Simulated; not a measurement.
# NbOCl3 (NbCl3O): a spread of methods and bases

How do the results and run time of NbOCl3 (NbCl3O) respond when the settings are drawn wide?

The runs use an electronic-structure code, Gaussian basis; the settings change from run to run.

1 further run of the same task is left out (set aside as unsound or not needed). Runs told in other sessions of the task aren't counted.

## Step 1: The molecule

An earlier PBE-D4/def2-SVP relaxation fixed the geometry. Nb takes a core potential in def2 sets; no spin-orbit term is included.

5 atoms, charge 0, spin multiplicity 1.

Atoms are counted from 1 here; the program's logs count them from 0.

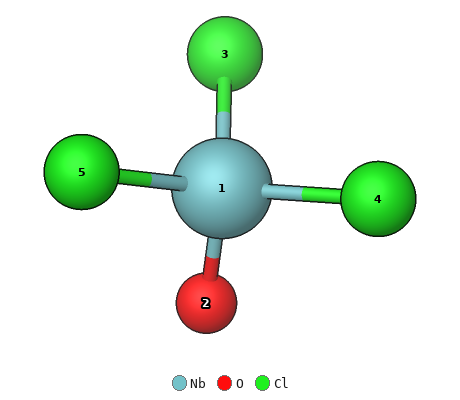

The geometry (niobium teal, oxygen red, chlorine green); atoms are numbered from 1 in the order of the file.

## Step 2: wB97X-V/def2-SVP

Options: atoms shaken by 0.08 Å.

Input file in.yaml:

```yaml
crystal:
  periodic: [false, false, false]
  atoms:
    - {symbol: Nb, position_ang: [0.120189, 0.011909, 0.213473]}
    - {symbol: O, position_ang: [0.049220, -0.006509, 1.629466]}
    - {symbol: Cl, position_ang: [2.120462, 0.007086, -0.557482]}
    - {symbol: Cl, position_ang: [-1.066909, 1.857615, -0.600613]}
    - {symbol: Cl, position_ang: [-1.168666, -1.908258, -0.652521]}
basis:
  gaussian: {orbitals: def2-SVP}
hamiltonian: {xc: {name: wB97X-V}}
scf: {omitted_lower_state_checks: [starts]}
output: {forces: true}
```

Command:

```
dft run in.yaml --threads 4 --pin off --events-out ev --progress --plain --max-ram 3916MiB
```

The log of the run, shortened:

```text
Functional definition: wB97X-V
  name "wB97X-V"
  cite "Mardirossian & Head-Gordon, Phys. Chem. Chem. Phys. 16, 9904 (2014) doi:10.1039/C3CP54374A"
  cite "Becke, J. Chem. Phys. 107, 8554 (1997) doi:10.1063/1.475007"
  cite "Vydrov & Van Voorhis, J. Chem. Phys. 133, 244103 (2010) doi:10.1063/1.3521275"
[...]
      + integral(e_c_pw_opposite_spin*poly(b97_u_opposite, cos0, cos1)) + vv10(b, c)
[...]
930 factors; integrals over basis functions are off by at most 1.0e-3 eV
204 factors; integrals over basis functions are off by at most 1.2e-5 eV
[...]
mean field -41148.35761390 eV, -1512.1742509522 hartree, gradient 5.9e-5 eV, S^2 0.000000; 0 other end points of the search recorded, 0 dependent functions left out
[...]
reference -41148.35761055 eV, -1512.1742508293 hartree; 36, 36 occupied and 63, 63 virtual orbitals, 930 factors
Total energy: -41148.35761055 eV, -1512.1742508293 hartree
Atom 0 at     0.120189     0.011909     0.213473 Å, force    -4.229407    -0.774580   -28.212276 eV/Å
Atom 1 at     0.049220    -0.006509     1.629466 Å, force    -0.861003    -0.268610    27.823572 eV/Å
Atom 2 at     2.120462     0.007086    -0.557482 Å, force     3.673886    -0.004824    -0.859636 eV/Å
Atom 3 at    -1.066909     1.857615    -0.600613 Å, force     0.360074    -0.240796     0.427159 eV/Å
Atom 4 at    -1.168666    -1.908258    -0.652521 Å, force     1.056449     1.288810     0.821181 eV/Å
Dipole moment:     0.374369     0.112827     0.349161 e Å
Checks for a lower state left out: starts
```

It took 6 s on 4 threads of Arm Neoverse V2, shared host.

Largest force 28.538 eV/Å, dipole 2.52 D.

## Step 3: BHLYP/cc-pVTZ-DK

This run has charge +1, multiplicity 2, restricted open-shell orbitals, D4 dispersion.

Input file in.yaml:

```yaml
crystal:
  periodic: [false, false, false]
  atoms:
    - {symbol: Nb, position_ang: [0.000302, -0.000689, 0.074224]}
    - {symbol: O, position_ang: [0.008644, -0.015760, 1.772740]}
    - {symbol: Cl, position_ang: [2.184870, 0.011102, -0.626101]}
    - {symbol: Cl, position_ang: [-1.101693, 1.897422, -0.593467]}
    - {symbol: Cl, position_ang: [-1.092114, -1.892084, -0.627397]}
basis:
  gaussian: {orbitals: cc-pVTZ-DK}
total_charge: 1
magnetization: {spin_polarized: false, initial_magnetization: 1}
hamiltonian: {xc: {name: BHLYP}, dispersion: d4}
scf: {omitted_lower_state_checks: [starts]}
output: {forces: true}
```

Launched as before.

The log of the run, shortened:

```text
Functional definition: BHLYP
  name "BHLYP"
  cite "Becke, J. Chem. Phys. 98, 1372 (1993) doi:10.1063/1.464304"
  cite "Becke, Phys. Rev. A 38, 3098 (1988) doi:10.1103/PhysRevA.38.3098"
  cite "Lee, Yang & Parr, Phys. Rev. B 37, 785 (1988) doi:10.1103/PhysRevB.37.785"
[...]
1364 factors; integrals over basis functions are off by at most 1.2e-3 eV
[...]
mean field -143660.31016239 eV, -5279.4190220123 hartree, gradient 1.4e-8 eV, S^2 0.750000; 0 other end points of the search recorded, 0 dependent functions left out
[...]
reference -143660.31036673 eV, -5279.4190295215 hartree; 50, 49 occupied and 159, 160 virtual orbitals, 1364 factors
Total energy: -143660.60457259 eV, -5279.4298413874 hartree
Relativity: scalar
Atom 0 at     0.000302    -0.000689     0.074224 Å, force     0.013984    -0.037865     3.899699 eV/Å
Atom 1 at     0.008644    -0.015760     1.772740 Å, force    -0.016972     0.030362    -3.429665 eV/Å
Atom 2 at     2.184870     0.011102    -0.626101 Å, force     0.093640     0.002049    -0.158293 eV/Å
Atom 3 at    -1.101693     1.897422    -0.593467 Å, force    -0.046134     0.080987    -0.155797 eV/Å
Atom 4 at    -1.092114    -1.892084    -0.627397 Å, force    -0.044519    -0.075533    -0.155945 eV/Å
Dipole moment:    -0.001556     0.005280    -0.519536 e Å
Checks for a lower state left out: starts
```

Run time: 68 s. Hardware: 4 threads of Arm Neoverse V2, shared host; peak memory 1 GiB.

Largest force 3.900 eV/Å.

## Step 4: SVWN5/def2-TZVP

This run has atoms shaken by 0.03 Å, the search for lower states set to light.

Input file in.yaml:

```yaml
crystal:
  periodic: [false, false, false]
  atoms:
    - {symbol: Nb, position_ang: [0.053204, 0.011268, 0.065495]}
    - {symbol: O, position_ang: [0.065176, 0.014656, 1.778804]}
    - {symbol: Cl, position_ang: [2.181598, 0.085150, -0.618095]}
    - {symbol: Cl, position_ang: [-1.137374, 1.897312, -0.695558]}
    - {symbol: Cl, position_ang: [-1.085615, -1.948096, -0.655659]}
basis:
  gaussian: {orbitals: def2-TZVP}
hamiltonian: {xc: {name: SVWN5}}
scf: {lower_state_search: light}
output: {forces: true}
```

Launched as before.

The log of the run, shortened:

```text
Functional definition: SVWN5
  name "SVWN5"
  cite "Dirac, Proc. Camb. Phil. Soc. 26, 376 (1930) doi:10.1017/S0305004100016108"
  cite "Slater, Phys. Rev. 81, 385 (1951) doi:10.1103/PhysRev.81.385"
  cite "Vosko, Wilk & Nusair, Can. J. Phys. 58, 1200 (1980) doi:10.1139/p80-159"
[...]
1237 factors; their error is unknown
[...]
mean field -41037.37987495 eV, -1508.0958942692 hartree, gradient 3.4e-5 eV, S^2 0.000000; 0 other end points of the search recorded, 0 dependent functions left out
[...]
reference -41037.37992706 eV, -1508.0958961842 hartree; 36, 36 occupied and 146, 146 virtual orbitals, 1237 factors
Total energy: -41037.37992706 eV, -1508.0958961842 hartree
Atom 0 at     0.053204     0.011268     0.065495 Å, force    -1.877787    -0.225964     0.299144 eV/Å
Atom 1 at     0.065176     0.014656     1.778804 Å, force     0.001274     0.033598    -1.324045 eV/Å
Atom 2 at     2.181598     0.085150    -0.618095 Å, force     0.191574    -0.018919    -0.050403 eV/Å
Atom 3 at    -1.137374     1.897312    -0.695558 Å, force     0.797617    -1.166763     0.540853 eV/Å
Atom 4 at    -1.085615    -1.948096    -0.655659 Å, force     0.887322     1.378048     0.534451 eV/Å
Dipole moment:     0.146489     0.018917    -0.237214 e Å
```

It took 1.2 s on 4 threads of Arm Neoverse V2, shared host.

Largest force 1.915 eV/Å, dipole 1.34 D.

## Step 5: All runs side by side

| level | charge | multiplicity | geometry | functions | energy (eV) | time |
| --- | --- | --- | --- | --- | --- | --- |
| wB97X-V/def2-SVP | 0 | 1 | shaken | 99 | -41148.358 | 6 s |
| BHLYP/cc-pVTZ-DK | 1 | 2 | relaxed | 209 | -143660.605 | 68 s |
| SVWN5/def2-TZVP | 0 | 1 | shaken | 182 | -41037.380 | 1.2 s |

## Step 6: Outcome

```
quantity                   value
    runs                       3
quickest  SVWN5/def2-TZVP, 1.2 s
 slowest  BHLYP/cc-pVTZ-DK, 68 s
```

**Reading.** The runs differ in state or geometry as well as level, so their energies can't be set against each other. Run time spans a factor of 54, from SVWN5/def2-TZVP to BHLYP/cc-pVTZ-DK. The jobs differ in tasks and options as well as level.
